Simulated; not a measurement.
**SnBi3: band-structure calculation**

System: SnBi3 (Fm-3m, 4 atoms in the cell).
Method: DFT HSE06, scalar-relativistic, plane waves, PAW, no spin polarisation (unnamed code).

The structure derives from a Materials Project entry. Figures and captions count atoms from 1; the log counts them from 0 in places.

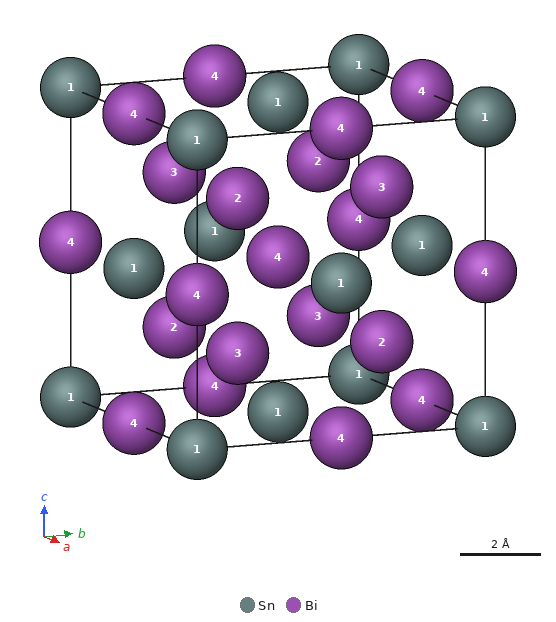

Figure 1. The input geometry (spheres-only view of the cell 4 times as large as that of the calculation, set on its symmetry axes, seen slightly off an axis; atoms are numbered from 1 in the order of the input).

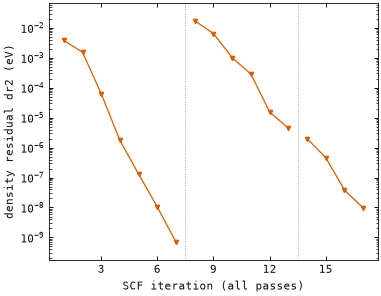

Figure 2. Convergence of the self-consistent field: density residual dr2 against the SCF iteration. The run starts with a semilocal functional; after that each stretch between dotted lines is one SCF of the hybrid functional between two exact rebuilds of the exchange operator by the outer loop. Early passes are stopped at a loose threshold. The passes take 7, 6 and 4 iterations.

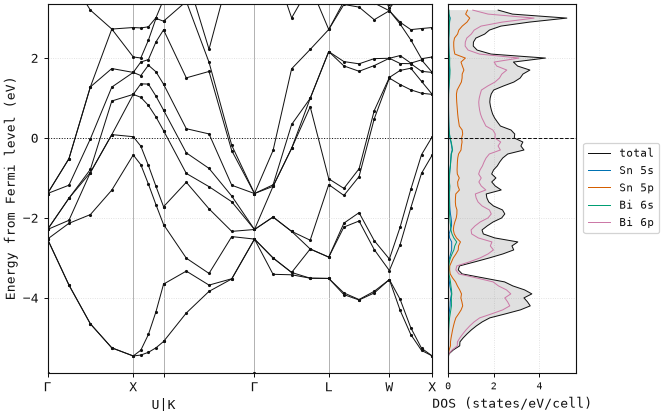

Figure 3. Band structure along Γ–X–U|K–Γ–L–W–X and density of states (projected on Löwdin-orthogonalised atomic shells), with energies from the Fermi level. Bands cross the Fermi level: a metal at this level of theory.

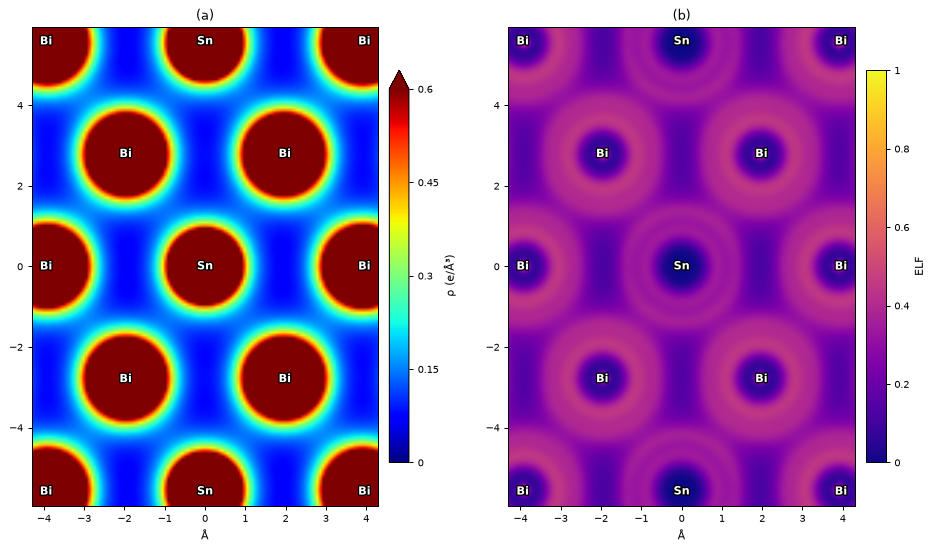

Figure 4. (a) valence electron density; (b) ELF on the (101) plane of the conventional cell. The section cuts through Sn and Bi sites. Sn–Bi (3.42 Å): ρ is about 0.14 e/Å³ halfway; the ELF is about 0.30 at the midpoint; no localised pair between them. Bi–Bi (3.42 Å): ρ is about 0.16 e/Å³ halfway; the ELF is about 0.30 at the midpoint (no localised pair between them). Away from the nuclei the density in this plane falls to 0.07 e/Å³ at its lowest. The strong features right at Bi lie inside the PAW spheres (semicore, d or f shells) and say nothing about bonding. The fields are those of the smooth PAW valence density.

These pictures come from the run below.

## Input file
```yaml
crystal:
  lattice:
    - [0.0, 3.9502368576, 3.9502368576]
    - [3.9502368576, 0.0, 3.9502368576]
    - [3.9502368576, 3.9502368576, 0.0]
  atoms:
    - { symbol: Sn, position: [0.0, 0.0, 0.0] }
    - { symbol: Bi, position: [0.25, 0.25, 0.25] }
    - { symbol: Bi, position: [0.75, 0.75, 0.75] }
    - { symbol: Bi, position: [0.5, 0.5, 0.5] }
basis:
  ecutwfc: 420
kpoints:
  mp_grid: { grid: [6, 6, 6] }
  band_path:
    path:
      - [[0.0, 0.0, 0.0], [0.5, 0.0, 0.5], [0.625, 0.25, 0.625]]
      - [[0.375, 0.375, 0.75], [0.0, 0.0, 0.0], [0.5, 0.5, 0.5], [0.5, 0.25, 0.75], [0.5, 0.0, 0.5]]
    npoints: 4
hamiltonian:
  xc: hse06
scf:
  occupations: { method: gaussian, width: 0.1 }
output:
  forces: true
  stress: true
  eigenvalues: true
  populations: true
  dos: { projected: true, de: 0.02 }
  bader: false
  write_density: true
  write_potential: true
  elf: true
  volumetric_format: npy
```

Command:
```bash
dft run input.yaml --threads 2 --pin off --max-ram 5120MiB --backend cpu --events-out ev --progress --plain --runs-dir out
```

## Output
```
Warning: output.stress: scf.convergence.dr2_threshold = 1e-7 eV (the SCF's general default) is looser than the 4e-10 eV advised for a printed stress (1e-10 eV for each atom of the cell: 4). What an SCF threshold leaves in a stress goes as its square root, and in the free energy as the threshold itself, and one threshold admits the most on a small cell: of the crystals measured, under no hybrid functional and no lock of the moments, on runs that ended without the residual-converged pass, on stresses that held no estimate of that error, the worst erred by over 100 MPa in a component at 1e-7 eV an atom and by under 5 at 1e-10. Set scf.convergence.dr2_threshold to 4e-10 eV or tighter. The threshold is an SCF's pass mark: one that does not reach it within its budget of iterations ends unconverged, or closes short of it on a stop that the run arms, and scf.convergence.dr2_threshold's page says what that costs each kind of run
Warning: output.stress: scf.exx.energy_threshold = 1e-6 eV is looser than the 4e-8 eV advised for a stress under a hybrid functional (1e-8 eV for each atom of the cell: 4). Every SCF of the exchange loop can meet its threshold on dr2 while the loop round them stops early: no threshold on dr2 bounds what that leaves in the stress. Set scf.exx.energy_threshold to 4e-8 eV or tighter. The threshold is the loop's pass mark: a loop that does not reach it within its budget of cycles ends unconverged, and scf.exx.energy_threshold's page has the law
Engine: dft, aarch64-unknown-linux-gnu
Pseudopotentials: kind: paw
Pseudopotential: Sn, paw, valence charge 14, recommended cutoff 420 eV (normal), Sn.paw
Pseudopotential: Bi, paw, valence charge 15, recommended cutoff 420 eV (normal), Bi.paw
Functional definition: HSE06
  parameter a = 0.25
  parameter omega = 0.11/bohr
  exchange = pbe_x - a*pbe_x_sr(omega) + a*exact_x_sr(omega)
  correlation = pbe_c
Crystal: 4 atoms, lattice volume = 123.282 Å³
Basis set: ecut = 420 eV, 2421 PW (Γ), exchange–correlation on 80×80×80 points (8 copies of the dense FFT grid, shifted against one another)
Bands: 36, of which v1, the nominal top of the filled ones, is band 30 counted from 1 (29 counted from 0)
Symmetry: 48 space group operations
Space group: Fm-3m (ITA 225), of the structure as read, at distance tolerance 5.0e-5 Å
k-points: 16 of 216
Non-local potential: Sn, projectors of the file, l = 0: 2, l = 1: 2, l = 2: 2, l = 3: 2
Non-local potential: Bi, projectors of the file, l = 0: 2, l = 1: 2, l = 2: 2, l = 3: 2
PAW form: soft (Blöchl's): semilocal exchange-correlation on the pseudo side does not see the compensation charge
PAW frozen core: Sn, regenerated for the run's functional, and the local potential with it (the file was generated under x = pbe(κ = 0.804, μ = 0.2195149727645171), c = pbe(β = 0.06672455060314922))
PAW frozen core: Bi, regenerated for the run's functional, and the local potential with it (the file was generated under x = pbe(κ = 0.804, μ = 0.2195149727645171), c = pbe(β = 0.06672455060314922))
PAW one-centre angular grid: Sn, 590 points (default); XC on 64 Gauss nodes
PAW one-centre angular grid: Bi, 590 points (default); XC on 64 Gauss nodes
Initial density: superposition of atomic densities (neutral atoms: chi_scale 0, normalization atom), corrected by the library's trained network
Initial wavefunctions: pseudopotential atomic-orbital guess
Functional: x = pbe(κ = 0.804, μ = 0.2195149727645171), c = pbe(β = 0.06672455060314922), warm-up for x = pbe(κ = 0.804, μ = 0.2195149727645171) + 0.25 (exact − pbe) at short range (hse, ω = 0.20786987370883472 Å⁻¹), c = pbe(β = 0.06672455060314922); HSE06 as pw.x's `hse` composes it (authors' and Libxc's form: `xc: wpbeh`)
SCF iter   1: F=—  HF=-43213.230857 eV  |F-HF|=—  |Δ(HF+E_count)|=         —  Δρ=1.33e-3  dr2=3.78e-3  ethr=1.77e-3  ⟨swp⟩=6.6  Hψ=2372  notcnv=0
preconditioner: auto → Kerker (q_TF=auto, 2.413 Å⁻¹)  [metal: Δε(μ)=0.006 eV  Ē_g=19.425 eV  σ=0.100 eV  W_gap=0.04  n_scr=26 (ndim 8)  ℏωp=25.7 eV  f_vac=0.000  D(μ)=5.36/eV (n_scr^D=58)]
SCF iter   2: F=—  HF=-43213.232478 eV  |F-HF|=—  |Δ(HF+E_count)|=   1.62e-3  Δρ=8.58e-4  dr2=1.54e-3  ethr=6.41e-6  ⟨swp⟩=5.0  Hψ=1697  notcnv=0  defer=1
iter 3 solved again at ethr=1.23e-7 eV; its pass at ethr=2.61e-6 eV (dr2=7.25e-5 eV) is discarded
SCF iter   3: F=—  HF=-43213.232371 eV  |F-HF|=—  |Δ(HF+E_count)|=   1.07e-4  Δρ=1.72e-4  dr2=6.29e-5  ethr=1.23e-7  ⟨swp⟩=4.0  Hψ=2715  notcnv=0
eigensolver tolerance schedule: the retry pair's looser diagonalisation over-reported the residual by 0.15 of it (diagonalisation noise at 0.16 of the residual, at the tolerance the schedule requests for it); recorded, not acted on — ethr = c·dr2/N_el stays at c = 1.0e-1
SCF iter   4: F=—  HF=-43213.232367 eV  |F-HF|=—  |Δ(HF+E_count)|=   4.06e-6  Δρ=3.53e-5  dr2=1.74e-6  ethr=1.07e-7  ⟨swp⟩=3.3  Hψ=1152  notcnv=0
SCF iter   5: F=—  HF=-43213.232368 eV  |F-HF|=—  |Δ(HF+E_count)|=   1.11e-6  Δρ=9.87e-6  dr2=1.30e-7  ethr=2.96e-9  ⟨swp⟩=4.4  Hψ=1474  notcnv=0
SCF iter   6: F=—  HF=-43213.232368 eV  |F-HF|=—  |Δ(HF+E_count)|=   2.24e-8  Δρ=3.15e-6  dr2=1.04e-8  ethr=2.20e-10  ⟨swp⟩=3.7  Hψ=1472  notcnv=0
SCF iter   7: F=-43213.232368 eV  HF=-43213.232368 eV  |F-HF|=1.67e-10  |Δ(HF+E_count)|=   4.88e-9  Δρ=6.02e-7  dr2=6.93e-10  ethr=1.77e-11  ⟨swp⟩=4.0  Hψ=1386  notcnv=0
SCF 1 converged in 7 iterations: F = -43213.232368 eV  dr2 = 6.93e-10
  greatest PAW one-centre occupation: 0.991 electrons in one spin orbital (limit 2), on the Sn atom at site 0 (counted from 0), in its partial waves of l = 2
Initial density: handed on by an earlier stage of this run
Initial wavefunctions: those handed on with the density
Functional: x = pbe(κ = 0.804, μ = 0.2195149727645171) + 0.25 (exact − pbe) at short range (hse, ω = 0.20786987370883472 Å⁻¹), c = pbe(β = 0.06672455060314922); HSE06 as pw.x's `hse` composes it (authors' and Libxc's form: `xc: wpbeh`)
Exchange kernel: α = 0.2500, screened, ω = 0.2079 Å⁻¹, Wigner–Seitz truncation, v(0) = 1046.9319 eV·Å³, q-mesh 6×6×6, nearest image of the exchange supercell L = 33.52 Å, pair-density grid 24×24×24, without the augmentation charges, whose exchange is taken in its separable form by FFT convolution over the k-point mesh (sized by the pseudopotential files, 32×32×32 at the most), smooth part of the exact exchange by density-matrix convolution
Frozen-core exchange: fock
iter 1 solved again at ethr=2.16e-5 eV; its pass at ethr=1.00e-1 eV (dr2=1.27e-2 eV) is discarded
SCF iter   1: F=—  HF=-43228.327701 eV  |F-HF|=—  |Δ(HF+E_count)|=         —  Δρ=4.59e-3  dr2=1.73e-2  ethr=2.16e-5  ⟨swp⟩=4.9  Hψ=3248  notcnv=0
preconditioner: auto → Kerker (q_TF=auto, 2.413 Å⁻¹)  [metal: Δε(μ)=0.028 eV  Ē_g=21.368 eV  σ=0.100 eV  W_gap=0.16  n_scr=26 (ndim 8)  ℏωp=25.7 eV  f_vac=0.000  D(μ)=4.99/eV (n_scr^D=50)]
SCF iter   2: F=—  HF=-43228.324226 eV  |F-HF|=—  |Δ(HF+E_count)|=   3.47e-3  Δρ=2.30e-3  dr2=6.40e-3  ethr=2.16e-5  ⟨swp⟩=2.0  Hψ=1059  notcnv=0
SCF iter   3: F=—  HF=-43228.322945 eV  |F-HF|=—  |Δ(HF+E_count)|=   1.28e-3  Δρ=3.97e-4  dr2=1.01e-3  ethr=8.19e-6  ⟨swp⟩=3.1  Hψ=1132  notcnv=0
SCF iter   4: F=—  HF=-43228.330844 eV  |F-HF|=—  |Δ(HF+E_count)|=   7.90e-3  Δρ=5.51e-4  dr2=2.84e-4  ethr=5.39e-7  ⟨swp⟩=4.7  Hψ=1854  notcnv=0
SCF iter   5: F=—  HF=-43228.330757 eV  |F-HF|=—  |Δ(HF+E_count)|=   8.74e-5  Δρ=6.28e-5  dr2=1.56e-5  ethr=4.66e-7  ⟨swp⟩=2.7  Hψ=1081  notcnv=0
SCF iter   6: F=-43228.330845 eV  HF=-43228.330848 eV  |F-HF|=2.63e-6  |Δ(HF+E_count)|=   9.10e-5  Δρ=6.22e-5  dr2=4.45e-6  ethr=1.16e-8  ⟨swp⟩=4.5  Hψ=2100  notcnv=0
SCF 2 stopped early in 6 iterations: F = -43228.330845 eV  dr2 = 4.45e-6
  greatest PAW one-centre occupation: 0.992 electrons in one spin orbital (limit 2), on the Sn atom at site 0 (counted from 0), in its partial waves of l = 2
hybrid outer 1: dexx = +8.455e-3 eV, tail = 5.97e-5 eV
Exchange kernel: α = 0.2500, screened, ω = 0.2079 Å⁻¹, Wigner–Seitz truncation, v(0) = 1046.9319 eV·Å³, q-mesh 6×6×6, nearest image of the exchange supercell L = 33.52 Å, pair-density grid 24×24×24, without the augmentation charges, whose exchange is taken in its separable form by FFT convolution over the k-point mesh (sized by the pseudopotential files, 32×32×32 at the most), smooth part of the exact exchange by density-matrix convolution
Frozen-core exchange: fock
SCF iter   1: F=—  HF=-43228.330395 eV  |F-HF|=—  |Δ(HF+E_count)|=         —  Δρ=2.24e-5  dr2=2.01e-6  ethr=5.06e-7  ⟨swp⟩=4.2  Hψ=1305  notcnv=0
preconditioner: auto → Kerker (q_TF=auto, 2.413 Å⁻¹)  [metal: Δε(μ)=0.040 eV  Ē_g=21.338 eV  σ=0.100 eV  W_gap=0.22  n_scr=26 (ndim 8)  ℏωp=25.7 eV  f_vac=0.000  D(μ)=5.11/eV (n_scr^D=50)]
SCF iter   2: F=—  HF=-43228.330396 eV  |F-HF|=—  |Δ(HF+E_count)|=   8.18e-7  Δρ=1.54e-5  dr2=4.60e-7  ethr=2.66e-9  ⟨swp⟩=4.6  Hψ=1702  notcnv=0
SCF iter   3: F=—  HF=-43228.330397 eV  |F-HF|=—  |Δ(HF+E_count)|=   7.24e-7  Δρ=4.79e-6  dr2=3.85e-8  ethr=6.32e-10  ⟨swp⟩=4.2  Hψ=1422  notcnv=0
SCF iter   4: F=-43228.330397 eV  HF=-43228.330397 eV  |F-HF|=2.67e-9  |Δ(HF+E_count)|=   1.63e-8  Δρ=2.06e-6  dr2=9.64e-9  ethr=5.34e-11  ⟨swp⟩=3.5  Hψ=1510  notcnv=0  defer=5
SCF 3 converged in 4 iterations: F = -43228.330397 eV  dr2 = 9.64e-9
  Residual-converged pass: ⟨swp⟩=3.9  Hψ=1435  notcnv=0  max |occ|·‖R‖ = 2.4e-6 eV (tolerance 2.4e-6 eV)  dr2=9.47e-9  dr2_onsite=1.89e-9  max |Δocc| = 2.9e-11
hybrid outer 2: dexx = +7.974e-7 eV, tail = 3.41e-8 eV, Δε = 2.42e-3 eV (about 8.90e-5 eV left of the loop's levels)
NSCF: frozen V_eff on 26 k-points
hybrid SCF converged: 2 outer / 10 inner (+7 warm-up), last move |dexx| = 7.97e-7 eV, tail = 3.41e-8 eV
Stability not checked: this state was not tested for a lower state beside it, because the functional holds exact exchange (a hybrid, or Hartree-Fock), whose exchange loop this test does not read (fock_operator; see scf.lower_state_search)
Free energy (F): -43228.330397 eV
Frozen-core exchange: fock
Harris-Foulkes:  -43228.330397 eV  (|F-HF|=2.67e-9)
Internal energy: -43228.304833 eV  (E = F + TS)
E sigma→0 (E₀):  -43228.317615 eV
Entropy (-TS):   -0.025564 eV (-6.391 meV/atom)
Fermi energy:    11.064912 eV
--- Per-component energies (eV) ---
  E_band       = -449.181395
  E_kinetic    = 1086.694142
  E_local      = -5087.820498  (includes V_loc(G=0)·N_el)
  E_nonlocal   = 1650.079240
  E_hartree    = 1874.364320
  E_xc         = -664.996452
  E_vxc        = -422.060943  (∫ρ·V_xc dr)
  E_exx        = -140.302723  (= α·E_x^exact, valence–valence)
  E_paw        = -36172.165329  (= ΣΔE_a)
  E_vpaw       = -1144.193929  (= ΣTr[D̂ρ^β])
  E_aug_tail   = -0.001296  (compensation charges beyond the density's cutoff)
  E_ewald      = -5774.869461
  E_core_change = 0.713228  (= ΣΔE_core)
  E_smearing   = -0.025564  (= −TS)
  E_closure    = -0.000002  (closes the sum)
  Σ components = -43228.330397   (vs F -43228.330397, Δ=-7.28e-12)
--- Forces (eV/Å), atoms counted from 1 ---
  atom   1  Sn    -0.00000000    -0.00000000     0.00000000
  atom   2  Bi     0.00000000     0.00000000    -0.00000000
  atom   3  Bi     0.00000000    -0.00000000     0.00000000
  atom   4  Bi     0.00000000     0.00000000    -0.00000000
  max |Σ_I F_I| component: 2.31e-18 eV/Å
--- Stress (GPa, compression-positive) ---
       -0.722602      -0.000000      -0.000000
        0.000000      -0.722602      -0.000000
        0.000000      -0.000000      -0.722602
  P = ⅓ Tr σ = -0.7226 GPa (-7.226 kbar)
--- Band table (eV; the first three rows and the last of 16) ---
  k-point 0: bands = ["-14.0303", "-14.0303", "-14.0303", "-14.0152", "-14.0152", "-13.9077", "-13.9077", "-13.9077", "-13.8835", "-13.8835", "-13.8447", "-13.8447", "-13.8444", "-13.8444", "-13.8444", "-12.8120", "-12.8120", "-12.8120", "-12.8033", "-12.8033", "-3.3779", "0.4320", "1.3589", "5.1855", "8.5362", "8.5362", "8.5362", "8.7755", "8.7755", "8.7755", "9.6758", "9.6758", "9.6758", "14.9914", "14.9914", "17.4167"]
  k-point 1: bands = ["-14.0341", "-14.0341", "-14.0305", "-14.0100", "-14.0100", "-13.9049", "-13.9049", "-13.9001", "-13.8833", "-13.8833", "-13.8525", "-13.8525", "-13.8518", "-13.8401", "-13.8401", "-12.8127", "-12.8115", "-12.8115", "-12.8037", "-12.8037", "-3.1752", "0.2541", "1.1132", "4.7137", "7.5356", "7.9182", "7.9182", "9.0139", "9.0139", "10.1151", "10.1151", "10.3383", "11.4064", "15.5114", "15.7465", "15.7465"]
  k-point 2: bands = ["-14.0415", "-14.0415", "-14.0279", "-13.9987", "-13.9987", "-13.8987", "-13.8987", "-13.8855", "-13.8834", "-13.8834", "-13.8695", "-13.8630", "-13.8630", "-13.8382", "-13.8382", "-12.8138", "-12.8106", "-12.8106", "-12.8045", "-12.8045", "-2.5930", "-0.4200", "0.7329", "3.9207", "7.5838", "7.5838", "8.1421", "8.4213", "8.4213", "11.6206", "11.6206", "12.5210", "12.6432", "14.2930", "15.4761", "15.4761"]
  k-point 15: bands = ["-14.0500", "-14.0432", "-14.0226", "-13.9966", "-13.9852", "-13.9050", "-13.8984", "-13.8949", "-13.8898", "-13.8853", "-13.8670", "-13.8657", "-13.8534", "-13.8436", "-13.8271", "-12.8143", "-12.8102", "-12.8081", "-12.8056", "-12.8053", "-1.0798", "-0.9455", "-0.5655", "2.5886", "6.5329", "6.7767", "8.7026", "9.1482", "12.3542", "12.8154", "12.8861", "13.1036", "13.8215", "13.8416", "14.7748", "14.8801"]
--- Löwdin populations: 4 sites ---
  site symbol       q [e]
     0     Sn     14.0289
     1     Bi     14.9537
     2     Bi     14.9537
     3     Bi     14.8815
  spilling = 0.003087 (of n_electrons = 59.000000)
```

## File populations.tsv
```
# site	symbol	l	j	q
# orbitals = lowdin
# n_electrons = 59.000000
# spilling = 0.003087
0	Sn	0_5S	-	1.846580
0	Sn	1_5P	-	2.184689
0	Sn	2_4D	-	9.997660
1	Bi	0_6S	-	1.925007
1	Bi	1_6P	-	3.031312
1	Bi	2_5D	-	9.997406
2	Bi	0_6S	-	1.925007
2	Bi	1_6P	-	3.031312
2	Bi	2_5D	-	9.997406
3	Bi	0_6S	-	1.945427
3	Bi	1_6P	-	2.938174
3	Bi	2_5D	-	9.997883
```

## Results in brief

```json
{"quantity": "outcome", "value": "converged"}
{"quantity": "space group (tolerance 0.01 Å)", "value": "Fm-3m (225)"}
{"quantity": "electrons treated", "value": "59"}
{"quantity": "free energy", "value": "−43228.3304 eV"}
{"quantity": "Fermi energy", "value": "11.065 eV"}
{"quantity": "gap on the k-point mesh", "value": "none (metallic)"}
{"quantity": "pressure", "value": "−0.72 GPa"}
{"quantity": "largest force (length of the vector)", "value": "under 0.001 eV/Å"}
{"quantity": "hardware", "value": "2 threads of Arm Neoverse V2, 24 GiB of memory available, shared host"}
{"quantity": "wall time", "value": "14 min (CPU time 27 min)"}
{"quantity": "peak memory", "value": "4 GiB"}
```

## Remarks

Warnings of the run: the exchange loop's threshold is looser than advised for the stress; the SCF threshold is looser than advised for the printed stress. Spin–orbit coupling is left out, which matters for Bi.
